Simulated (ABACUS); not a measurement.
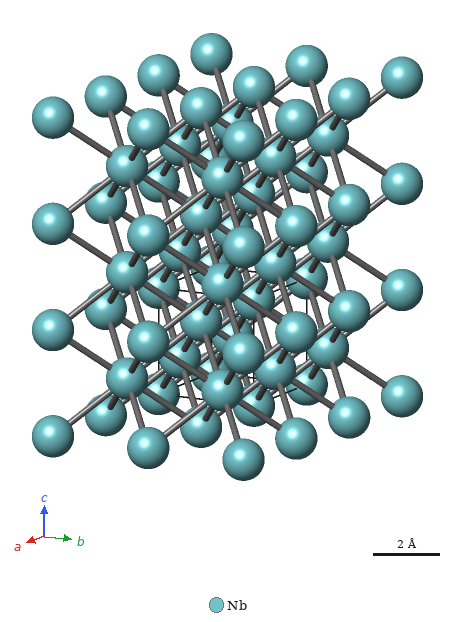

The input geometry (ball-and-stick view of the cell 2 times as large as that of the calculation, set on its symmetry axes, repeated 3 × 2 × 3, seen at an oblique angle). Near neighbours in the crystal (not all of them lie inside the picture): Nb has 8 Nb at 2.88 Å.

**Nb: band-structure run (part 1 of 2)**

Nb (1 atom in the cell), computed with Kohn-Sham DFT of a periodic cell, BLYP, PseudoDojo NC SR 0.4.1 PBE standard, no spin polarisation (ABACUS 3.10.1).

The structure derives from an entry of the Crystallography Open Database.

### What the program printed
```
ABACUS v3.10.1

               Atomic-orbital Based Ab-initio Computation at UStc

 ------------------------------------------------------------------------------------

 READING GENERAL INFORMATION
                           global_out_dir = OUT.Nb/
                           global_in_card = INPUT
                               pseudo_dir = ./
                              orbital_dir = ./
                                    DSIZE = 4
                                    GSIZE = 1

 READING UNITCELL INFORMATION
                                    ntype = 1
                  lattice constant (Bohr) = 1.88973
              lattice constant (Angstrom) = 1

 READING ATOM TYPE 1
                               atom label = Nb
                      L=0, number of zeta = 3
                      L=1, number of zeta = 2
                      L=2, number of zeta = 2
                      L=3, number of zeta = 1
             number of atom for this type = 1

                        TOTAL ATOM NUMBER = 1
DIRECT COORDINATES
    atom                   x                   y                   z     mag                  vx                  vy                  vz
taud_Nb1            0.0000000000        0.0000000000        0.0000000000  0.0000        0.0000000000        0.0000000000        0.0000000000

                          Volume (Bohr^3) = 124.359
                             Volume (A^3) = 18.4281

 Lattice vectors: (Cartesian coordinate: in unit of a_0)
             -1.66395            +1.66395            +1.66395
             +1.66395            -1.66395            +1.66395
             +1.66395            +1.66395            -1.66395
 Reciprocal vectors: (Cartesian coordinate: in unit of 2 pi/a_0)
                   +0            +0.30049            +0.30049
             +0.30049                  +0            +0.30049
             +0.30049            +0.30049                  +0
 The esolver type has been set to : ksdft_lcao

                PAO radial cut off (Bohr) = 10

 Read in pseudopotential file is Nb.upf
                     pseudopotential type = NC
          exchange-correlation functional = PBE
                 nonlocal core correction = 1
                        valence electrons = 13
                                     lmax = 2
                           number of zeta = 4
                     number of projectors = 6
                           L of projector = 0
                           L of projector = 0
                           L of projector = 1
                           L of projector = 1
                           L of projector = 2
                           L of projector = 2
 XC functional updated to : GGA_X_B88+GGA_C_LYP
          exchange-correlation functional = GGA_X_B88+GGA_C_LYP
     initial pseudo atomic orbital number = 10

 SETUP THE ELECTRONS NUMBER
            electron number of element Nb = 13
      total electron number of element Nb = 13
            AUTOSET number of electrons:  = 13
                           occupied bands = 7
                                   NLOCAL = 26
                                   NBANDS = 17
                                   NBANDS = 17
                                   NLOCAL = 26

%%%%%%%%%%%%%%%%%%%%%%%%%%%%%%%%%%%%%%%%%%%%%%%%%%%%%%%%%%%%%%%%%%%%%%%%%%%%%%%%%%%%%%%%%%%%%%%%%%%%%%%%%%
 Warning: the number of valence electrons in pseudopotential > 5 for Nb: [Kr] 4d4 5s1
 Pseudopotentials with additional electrons can yield (more) accurate outcomes, but may be less efficient.
 If you're confident that your chosen pseudopotential is appropriate, you can safely ignore this warning.
%%%%%%%%%%%%%%%%%%%%%%%%%%%%%%%%%%%%%%%%%%%%%%%%%%%%%%%%%%%%%%%%%%%%%%%%%%%%%%%%%%%%%%%%%%%%%%%%%%%%%%%%%%

 SETUP THE PLANE WAVE BASIS
 energy cutoff for charge/potential (unit:Ry) = 400
            fft grid for charge/potential = [ 36, 36, 36 ]
                        fft grid division = [ 3, 3, 3 ]
        big fft grid for charge/potential = [ 12, 12, 12 ]
                                     nbxx = 432
                                     nrxx = 11664

 SETUP PLANE WAVES FOR CHARGE/POTENTIAL
                    number of plane waves = 16757
                         number of sticks = 889

 PARALLEL PW FOR CHARGE/POTENTIAL
     PROC   COLUMNS(POT)             PW
        1            222           4190
        2            223           4189
        3            222           4189
        4            222           4189
 --------------- sum -------------------
        4            889          16757
                            number of |g| = 184
                                  max |g| = 36.1176
                                  min |g| = 0

----------- Double Check Mixing Parameters Begin ------------
mixing_type: broyden
mixing_beta: 0.7
mixing_gg0: 1
mixing_gg0_min: 0.1
mixing_ndim: 8
----------- Double Check Mixing Parameters End ------------

 LATTICE VECTORS: (CARTESIAN COORDINATE: IN UNIT OF A0)
             -1.66395            +1.66395            +1.66395
             +1.66395            -1.66395            +1.66395
             +1.66395            +1.66395            -1.66395
                       right hand lattice = 1
                                   NORM_A = 2.88205
                                   NORM_B = 2.88205
                                   NORM_C = 2.88205
                           ALPHA (DEGREE) = 109.471
                           BETA  (DEGREE) = 109.471
                           GAMMA (DEGREE) = 109.471

 The lattice vectors have been changed (STRU_SIMPLE.cif)

(for optimal symmetric configuration:)
                             BRAVAIS TYPE = 2
                     BRAVAIS LATTICE NAME = 02. Cubic I (body-centered)
                                    ibrav = 2
                                    IBRAV = 2
                                  BRAVAIS = BODY CENTERED CUBIC
                       LATTICE CONSTANT A = 3.3279
Original cell was already a primitive cell.
                        ROTATION MATRICES = 48
              PURE POINT GROUP OPERATIONS = 48
                   SPACE GROUP OPERATIONS = 48
                              POINT GROUP = O_h
               POINT GROUP IN SPACE GROUP = O_h

 SETUP K-POINTS
                                    nspin = 1
                   Input type of k points = Monkhorst-Pack(Gamma)
                                   nkstot = 1000
                       right hand lattice = 1
(for reciprocal lattice: )
                             BRAVAIS TYPE = 3
                     BRAVAIS LATTICE NAME = 03. Cubic F (face-centered)
                                    ibrav = 3
                       right hand lattice = 1
(for k-lattice: )
                             BRAVAIS TYPE = 3
                     BRAVAIS LATTICE NAME = 03. Cubic F (face-centered)
                                    ibrav = 3
                       right hand lattice = 1
                        ROTATION MATRICES = 48
                               nkstot_ibz = 47
K-POINTS REDUCTION ACCORDING TO SYMMETRY
     IBZ    DIRECT_X    DIRECT_Y    DIRECT_Z  WEIGHT  ibz2bz
       1  0.00000000  0.00000000  0.00000000  0.0010       0
       2 -0.10000000  0.10000000  0.00000000  0.0120       1
       3 -0.20000000  0.20000000  0.00000000  0.0120       2
       4 -0.30000000  0.30000000  0.00000000  0.0120       3
       5 -0.40000000  0.40000000  0.00000000  0.0120       4
       6  0.50000000  0.50000000  0.00000000  0.0060       5
       7  0.10000000  0.10000000 -0.20000000  0.0240      11
       8 -0.10000000 -0.20000000  0.30000000  0.0480      12
       9 -0.40000000  0.30000000  0.10000000  0.0480      13
      10  0.50000000  0.40000000  0.10000000  0.0480      14
      11 -0.20000000 -0.20000000  0.40000000  0.0240      22
      12  0.50000000  0.30000000  0.20000000  0.0480      23
      13  0.40000000  0.40000000  0.20000000  0.0240      24
      14  0.40000000  0.30000000  0.30000000  0.0240      33
      15 -0.10000000 -0.10000000  0.30000000  0.0080     111
      16 -0.10000000 -0.20000000  0.40000000  0.0240     112
      17  0.50000000  0.30000000  0.10000000  0.0240     113
      18  0.40000000  0.40000000  0.10000000  0.0120     114
      19 -0.10000000  0.10000000  0.10000000  0.0060     119
      20  0.50000000  0.20000000  0.20000000  0.0240     122
      21  0.40000000  0.30000000  0.20000000  0.0480     123
      22 -0.20000000  0.20000000  0.10000000  0.0240     128
      23  0.30000000  0.30000000  0.30000000  0.0080     133
      24 -0.30000000  0.30000000  0.10000000  0.0240     137
      25 -0.30000000  0.20000000  0.20000000  0.0240     138
      26 -0.40000000  0.40000000  0.10000000  0.0240     146
      27 -0.40000000  0.30000000  0.20000000  0.0480     147
      28  0.50000000  0.50000000  0.10000000  0.0120     155
      29  0.50000000  0.40000000  0.20000000  0.0480     156
      30  0.50000000  0.30000000  0.30000000  0.0240     157
[... 17 further k points ...]

                               nkstot now = 47
[... K-POINTS DIRECT COORDINATES: 47 rows ...]

           k-point number in this process = 47
       minimum distributed K point number = 47
[... stars of the k points ...]

[... K-POINTS CARTESIAN COORDINATES: 47 rows ...]

[... K-POINTS DIRECT COORDINATES: 47 rows ...]

 SETUP PLANE WAVES FOR WAVE FUNCTIONS
     energy cutoff for wavefunc (unit:Ry) = 100
              fft grid for wave functions = [ 36, 36, 36 ]
                    number of plane waves = 3367
                         number of sticks = 307

 PARALLEL PW FOR WAVE FUNCTIONS
     PROC   COLUMNS(POT)             PW
        1             77            842
        2             77            842
        3             77            842
        4             76            841
 --------------- sum -------------------
        4            307           3367

 SET NONLOCAL PSEUDOPOTENTIAL PROJECTORS
 max number of nonlocal projetors among all species is 6

 -------------------------------------------
 SELF-CONSISTENT
 -------------------------------------------

 SETUP SEARCHING RADIUS FOR PROGRAM TO SEARCH ADJACENT ATOMS
                  longest orb rcut (Bohr) = 7
   longest nonlocal projector rcut (Bohr) = 1.54
                     search radius (Bohr) = 17.1
              searching radius is (Bohr)) = 17.1
         searching radius unit is (Bohr)) = 1.89
                         PeriodicBoundary = 1
                        Radius(unit:lat0) = 9.04
                                   glayer = [ 5, 5, 5 ]
                             glayer_minus = [ 4, 4, 4 ]

Find the coordinate range of the input atom(unit:lat0).
                                  min_tau = [ -20, -20, -20 ]
                                  max_tau = [ 20, 20, 20 ]
                                BoxNumber = [ 9, 9, 9 ]

 SETUP EXTENDED REAL SPACE GRID FOR GRID INTEGRATION
                          real space grid = [ 36, 36, 36 ]
                 big cell numbers in grid = [ 12, 12, 12 ]
             meshcell numbers in big cell = [ 3, 3, 3 ]
                        extended fft grid = [ 19, 19, 19 ]
                dimension of extened grid = [ 51, 51, 51 ]
                            UnitCellTotal = 125
              Atom number in sub-FFT-grid = 1
    Local orbitals number in sub-FFT-grid = 26
                                ParaV.nnr = 15041
                                 init_chg = atomic

 LCAO ALGORITHM --------------- ION=   1  ELEC=   1--------------------------------

 Density error is 0.0796788814282
----------------------------------------------------------
     Energy           Rydberg                 eV
----------------------------------------------------------
 E_KohnSham     -124.2782197816      -1690.8919263258
 E_Harris       -125.8737152176      -1712.5997553888
 E_Fermi        1.3741324977         18.6960317756
----------------------------------------------------------

 LCAO ALGORITHM --------------- ION=   1  ELEC=   2--------------------------------

 Density error is 0.0125395794709
----------------------------------------------------------
     Energy           Rydberg                 eV
----------------------------------------------------------
 E_KohnSham     -124.2918895691      -1691.0779133260
 E_Harris       -124.2073487019      -1689.9276758183
 E_Fermi        1.3283447567         18.0730575991
----------------------------------------------------------

 LCAO ALGORITHM --------------- ION=   1  ELEC=   3--------------------------------

 Density error is 0.00466827637545
----------------------------------------------------------
     Energy           Rydberg                 eV
```

Launch command: `OMP_NUM_THREADS=1 mpirun -np 4 abacus > log`.
